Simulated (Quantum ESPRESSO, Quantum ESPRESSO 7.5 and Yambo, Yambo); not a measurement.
## SiC (P6_3mc): bands and cutoff in G0W0 with Yambo

What does each rung of G0W0 on SiC (P6_3mc) buy?

Method: PBE and many-body steps on it, plane waves, in Quantum ESPRESSO 7.5 and Yambo 5.3.0.

### 1. Starting point

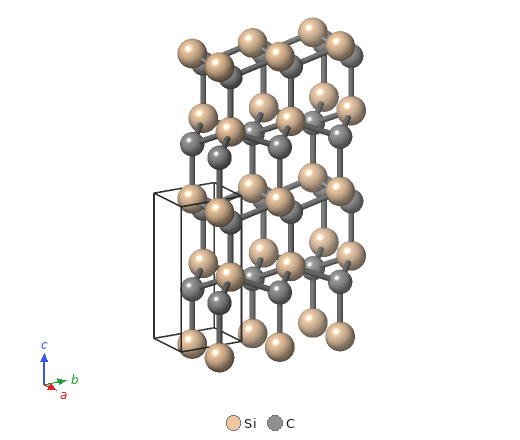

The cell as given, slightly off an axis (silicon light orange, carbon grey). 2×3×2 cells are drawn. Some periodic images of atoms are drawn too.

The cell and positions are those that the Materials Project relaxed with its own functionals (PBE, PBE+U or r2SCAN), kept fixed.

### 2. Empty states on the mesh, 3×3×4 mesh, 495 bands

This step: Quantum ESPRESSO 7.5; DFT, PBE, plane waves, norm-conserving pseudopotentials.

The sums over transitions need many empty states on a uniform mesh; this step solves for them.

Contents of pw.in:

```
&control
  calculation = 'nscf'
  prefix = 'x'
  outdir = 'o'
  pseudo_dir = 'pseudo'
/
&system
  ibrav = 0
  nat = 4
  ntyp = 2
  ecutwfc = 74.0
  nbnd = 495
  force_symmorphic = .true.
/
&electrons
  conv_thr = 1e-9
  electron_maxstep = 80
  diago_full_acc = .true.
  diago_thr_init = 5e-6
/
ATOMIC_SPECIES
  Si 28.085 Si.upf
  C 12.011 C.upf
CELL_PARAMETERS angstrom
  3.0735139282 0.0000000000 0.0000000000
  -1.5367569641 2.6617411407 0.0000000000
  0.0000000000 0.0000000000 5.0452477100
ATOMIC_POSITIONS crystal
  Si 0.3333333333 0.6666666667 0.4996024000
  Si 0.6666666667 0.3333333333 0.9996024000
  C 0.3333333333 0.6666666667 0.8753976000
  C 0.6666666667 0.3333333333 0.3753976000
K_POINTS automatic
  3 3 4 0 0 0
```

The run is started by

```bash
$ OMP_NUM_THREADS=1 mpirun -n 4 pw.x -nk 4 -in pw.in > pw.out
```

What it wrote:

```text
Program PWSCF v.7.5 starts

     This program is part of the open-source Quantum ESPRESSO suite
     for quantum simulation of materials; please cite
         "P. Giannozzi et al., J. Phys.:Condens. Matter 21 395502 (2009);
         "P. Giannozzi et al., J. Phys.:Condens. Matter 29 465901 (2017);
         "P. Giannozzi et al., J. Chem. Phys. 152 154105 (2020);
     in publications or presentations arising from this work. More details at

     Atomic positions and unit cell read from directory:
     o/x.save/

     Message from routine setup:
[...]
78.0525  78.0525  78.0525  78.0525  78.7377  78.7377  79.3941  79.3941
     [... 50 further rows ...]
   284.7686 284.7686 284.8014 284.8014 284.8014 284.8014 285.2554 285.2554
   285.2554 285.2554 285.7419 285.7419 287.3351 287.3351 293.3181

          k = 0.0000 0.3849 0.0000 (  2992 PWs)   bands (ev):

     [... further k-points ...]

     highest occupied, lowest unoccupied level (ev):     9.6798   11.9551

     XML data file, pseudopotentials, collected wavefunctions

=------------------------------------------------------------------------------=
   JOB DONE.
=------------------------------------------------------------------------------=
```

Wall time 82 s (4 MPI ranks of Arm Neoverse V1, shared host); peak memory 0.82 GiB.

Numbers from this step:

```
gap                                                           : 2.275 eV
k of the valence top                                          : 0, 0, 0
k of the conduction bottom                                    : 0.3333, 0.3333, 0
least direct gap                                              : 4.293 eV
k points computed                                             : 10
lowest point of the top converged band, above the valence top : 278.6746 eV
```

On this mesh the gap is 2.275 eV.

The density comes from a self-consistent run that is not shown.

### 3. Conversion and set-up

This step: Yambo 5.3.0; conversion and set-up on PBE, plane waves, norm-conserving pseudopotentials.

The states are converted to the many-body program's format and the q mesh is built.

The run is started by

```bash
$ (cd o/x.save; p2y > p2y.log; mv SAVE ../..); yambo > setup.log
```

What it wrote:

```text
 Yambo, version 5.3.0

 [02] CORE Variables Setup
 =========================

  [02.01] Unit cells
  ==================

  Cell kind             :  HCP
  Atoms in the cell     :  Si  C
  number of Si atoms    :  2
  number of C  atoms    :  2

  List of atomic masses
  Mass of Si    :  28.08500
  Mass of C     :  12.01100

  List of atomic coordinates    : [cc]
  Si1       : -0.29041E-09   3.3533       4.7633      order 1
  Si2       :  2.904050  1.676654  9.530346  order 2
  C1       : -0.29041E-09   3.3533       8.3462      order 3
[...]
IBZ Q-points                                      :  10
 BZ  Q-points                                      :   36

 K/Q-points units:
 rlu = crystal or reduced units; cc = cartesian coordinates; iku = interal k-units

 Q [ 1]         [rlu]:  0.000000  0.000000  0.000000
 Q [ 2]         [rlu]:  0.000000  0.000000  0.250000
 Q [ 3]         [rlu]:  0.000000  0.000000 -0.500000
[...]
Q [ 8]         [rlu]:  0.333333  0.333333  0.250000
 Q [ 9]         [rlu]:  0.333333  0.333333 -0.500000
 Q [10]         [rlu]: -0.13002E-17 -0.33333      0.25000

  [03.01] X indexes
  =================

   [03.01.01] Sigma indexes
   ========================

 [06] Game Over & Game summary
```

### 4. 68 bands, 122.5 eV

Now the one-shot GW correction: screening in the RPA, then the self-energy of the levels asked for.

This step: G0W0 on PBE, plane waves, norm-conserving pseudopotentials.

Contents of gw1.in:

```
HF_and_locXC
gw0
dyson
ppa
em1d
rim_cut
RandQpts= 1000000
RandGvec= 1 RL
EXXRLvcs= 74 Ry
VXCRLvcs= 296 Ry
Chimod= "HARTREE"
% BndsRnXp
 1 | 68 |
%
NGsBlkXp= 9 Ry
% LongDrXp
 1 | 1 | 1 |
%
% GbndRnge
 1 | 68 |
%
DysSolver= "n"
ExtendOut
PPAPntXp= 27.21138 eV
% QPkrange
 1 | 1 | 7 | 10 |
 7 | 7 | 7 | 10 |
 4 | 4 | 7 | 10 |
%
```

The run is started by

```bash
$ OMP_NUM_THREADS=1 mpirun -n 4 yambo -F gw1.in -J gw1 -C gw1 > gw1.log
```

What it wrote:

```text
 Yambo, version 5.3.0

 [02] CORE Variables Setup
 =========================

  [... cell, symmetries and grids as in the set-up ...]

  [02.05] Energies & Occupations
  ==============================

  [X] === General ===
  [X] Electronic Temperature                        :  0.000000  0.000000 [eV K]
  [X] Bosonic    Temperature                        :  0.000000  0.000000 [eV K]
  [X] Finite Temperature mode                       : no
  [X] El. density                                   :  0.38765E+24 [cm-3]
  [X] Fermi Level                                   :  9.679822 [eV]

  [X] === Gaps and Widths ===
  [X] Conduction Band Min                           :  2.275274 [eV]
  [X] Valence Band Max                              :  0.000000 [eV]
  [X] Filled Bands                                  :   8
  [X] Empty Bands                                   :     9   495
  [X] Direct Gap                                    :  4.293375 [eV]
  [X] Direct Gap localized at k                     :   4
  [X] Indirect Gap                                  :  2.275274 [eV]
  [X] Indirect Gap between kpts                     :   1   7
  [X] Last valence band width                       :  3.841673 [eV]
  [X] 1st conduction band width                     :  3.637217 [eV]

 [03] Transferred momenta grid and indexing
 ==========================================

 IBZ Q-points                                      :  10
 BZ  Q-points                                      :   36

 K/Q-points units:
 rlu = crystal or reduced units; cc = cartesian coordinates; iku = interal k-units

 Q [ 1]         [rlu]:  0.000000  0.000000  0.000000
 Q [ 2]         [rlu]:  0.000000  0.000000  0.250000
 Q [ 3]         [rlu]:  0.000000  0.000000 -0.500000
 Q [ 4]         [rlu]:  0.13002E-17  0.33333       0.0000
 Q [ 5]         [rlu]:  0.13002E-17  0.33333      0.25000
 Q [ 6]         [rlu]:  0.13002E-17  0.33333     -0.50000
 Q [ 7]         [rlu]:  0.333333  0.333333  0.000000
 Q [ 8]         [rlu]:  0.333333  0.333333  0.250000
 Q [ 9]         [rlu]:  0.333333  0.333333 -0.500000
 Q [10]         [rlu]: -0.13002E-17 -0.33333      0.25000

 [04] Coloumb potential Random Integration (RIM)
 ===============================================

  [04.01] RIM initialization
  ==========================

  * Diagonal components only detected *

  8 x (sBL volume)        :  0.197901 [a.u.]
  sBZ random points       :  1000000
  Points outside the sBZ  :   7980387
  RL volume               :  0.890552 [a.u.]
  Integrated volume       :  0.892741 [a.u.]

  [04.02] RIM integrals
  =====================

  Gamma point sphere radius             :  0.105706 [a.u.]
  Points outside the sphere             :   813532
  [Int_sBZ(q=0) 1/q^2]*(Vol_sBZ)^(-1/3) =:  7.220554
                                 should be <:  7.795600

  Summary of Coulomb integrals for non-metallic bands |Q|[au] RIM/Bare

  Q [1] 0.100000E-4 0.926235 * Q [2] 0.164755 0.634104
  Q [3] 0.329510 0.865201 * Q [4] 0.416384 1.148315
  Q [5] 0.447794 1.092429 * Q [10] 0.447794 1.091223
  Q [6] 0.530992 1.025609 * Q [7] 0.721198 1.047178
  Q [8] 0.739778 1.040957 * Q [9] 0.792908 1.027150

 [WARNING] [Xp] User bands 1-68 break level degeneracy

 [05] Dipoles
 ============

  [05.01] Setup: observables and procedures
  =========================================

  [WARNING] [x,Vnl] slows the Dipoles computation. To neglect it rename the ns.kb_pp file

 [06] Dynamic Dielectric Matrix (PPA)
 ====================================

 [WR./gw1//ndb.pp]---------------------------------------------------------------
  Brillouin Zone Q/K grids (IBZ/BZ)                :   10   36   10   36
  RL vectors                                       :   3863 [WF]
  Coulomb cutoff potential                         : none
  Electronic Temperature                           :  0.000000 [K]
  Bosonic    Temperature                           :  0.000000 [K]
  PPA    diel. fun.  energies                      : Perdew, Burke & Ernzerhof(X)+Perdew, Burke & Ernzerhof(C)
  wavefunctions                                    : Perdew, Burke & Ernzerhof(X)+Perdew, Burke & Ernzerhof(C)
  Global Gauge                                     : length
  X matrix size                                    :  147
  X band range                                     :    1   68
  X e/h energy range                               : -1.000000 -1.000000 [eV]
  X Time ordering                                  : R
  X Hxc Kernel                                     : HARTREE
  X Drude frequency                                :  0.000000  0.000000
  X poles                                          :  100.0000 [o/o]
  RL vectors in the sum                            :   3863
  [r,Vnl] included                                 : yes
  Field direction                                  :  0.577350E-5  0.577350E-5  0.577350E-5
  BZ energy Double Grid                            : no
  BZ energy DbGd points                            : 0
  BZ Q point size factor                           : -1.000000
  X Optical Averaged directions                    : none

 [07] Local Exchange-Correlation + Non-Local Fock
 ================================================

 [VXC] Plane waves :  23897
 [EXS] Plane waves :  2997

 QP @ state[ 1 ] K range:  1  1
 QP @ state[ 1 ] b range:   7  10
 QP @ state[ 2 ] K range:   4   4
 QP @ state[ 2 ] b range:   7  10
 QP @ state[ 3 ] K range:   7   7
 QP @ state[ 3 ] b range:   7  10

 [xc] Functional : Perdew, Burke & Ernzerhof(X)+Perdew, Burke & Ernzerhof(C)
 [xc] LIBXC used to calculate xc functional
  PP Number of Atomic Species                      :  2
  NLCC RL compoments                               :  23897
  PP Number of Atomic Species                      :  2
  NLCC RL compoments                               :  23897

 [xc] E_xc :  -6.122893 [Ha]
      E_xc :  -12.24579 [Ry]

  Local XC kind (lXC) : Perdew, Burke & Ernzerhof(X)+Perdew, Burke & Ernzerhof(C)
  Non-Local XC kind (nlXC) : Hartree-Fock

  Corrections @ K [1] :  [eV]
 <7|nlXC|7> = -17.90070 -0.75369E-17 <7|lXC|7> = -15.07649 -0.37763E-15
 <8|nlXC|8> = -17.89996  0.23054E-17 <8|lXC|8> = -15.07649  0.18882E-15
 <9|nlXC|9> = -6.642601 -0.31287E-17 <9|lXC|9> = -12.10977  0.000000
 <10|nlXC|10> = -7.132412 -0.42845E-18 <10|lXC|10> = -12.77445  0.000000

  Corrections @ K [4] :  [eV]
 <7|nlXC|7> = -16.72897 -0.23772E-16 <7|lXC|7> = -13.77183  0.37763E-15
 <8|nlXC|8> = -17.81726  0.20993E-16 <8|lXC|8> = -14.66735 -0.94408E-16
[...]
Corrections @ K [7] :  [eV]
[...]
<8|nlXC|8> = -16.98770 -0.12933E-16 <8|lXC|8> = -13.15182  0.18882E-15
 <9|nlXC|9> = -5.496468 -0.35002E-19 <9|lXC|9> = -9.860270 -0.51630E-17
 <10|nlXC|10> = -6.335978 -0.19368E-18 <10|lXC|10> = -12.29223 -0.28323E-15

 [08] Dyson equation: Newton solver
 ==================================

  [08.01] G0W0 (W PPA)
  ====================

  [  GW  ] Bands range     :    1   68
  [GW/PPA] G damping       :  0.100000 [eV]

  QP @ state[ 1 ] K range:  1  1
  QP @ state[ 1 ] b range:   7  10
  QP @ state[ 2 ] K range:   4   4
  QP @ state[ 2 ] b range:   7  10
  QP @ state[ 3 ] K range:   7   7
  QP @ state[ 3 ] b range:   7  10

   Sc/G bands                                       :    1   68
   Sc/G damping                                     :  0.100000 ev
   Sc bands terminator                              : no
   Sx RL components                                 :  2997

   QP @ state[ 1 ] K range                          :  1  1
   QP @ state[ 1 ] b range                          :   7  10
   QP @ state[ 2 ] K range                          :   4   4
   QP @ state[ 2 ] b range                          :   7  10
   QP @ state[ 3 ] K range                          :   7   7
   QP @ state[ 3 ] b range                          :   7  10
   GF energies kind                                 : Perdew, Burke & Ernzerhof(X)+Perdew, Burke & Ernzerhof(C)
   GF WF`s kind                                     : Perdew, Burke & Ernzerhof(X)+Perdew, Burke & Ernzerhof(C)
   Xs energies kind                                 : Perdew, Burke & Ernzerhof(X)+Perdew, Burke & Ernzerhof(C)
   Xs WF`s kind                                     : Perdew, Burke & Ernzerhof(X)+Perdew, Burke & Ernzerhof(C)

 [11] Game Over & Game summary
```

This step gave:

```yaml
g0w0_gap_on_the_points_computed: 2.810 eV
starting_gap_on_the_mesh: 2.275 eV
k_of_the_valence_top: 0, 0, 0
k_of_the_conduction_bottom: 0.3333, 0.3333, 0
least_direct_g0w0_gap_on_the_computed_points: 5.109 eV
z_at_the_valence_top: 0.7988
z_at_the_conduction_bottom: 0.8290
```

The gap on the mesh goes from 2.28 eV to 2.81 eV, a correction of +0.53 eV.

[end of part 1 of 2]

[Paths, hosts, dates, memory and timing lines, banners, echoed tables and standing remarks are left out of the program output.]

[Logs are printed without paths, hosts, clocks, repeated set-up lines and the standing remarks that a program may print on its own settings, such as how far it seeks lower states.]

[Runs of the session that timed out or met a known fault of the program may be left out.]

[Hosts, paths, dates, database ids (printed as entryN), source tags and the programs' standing remarks are cut or masked in the printed files.]
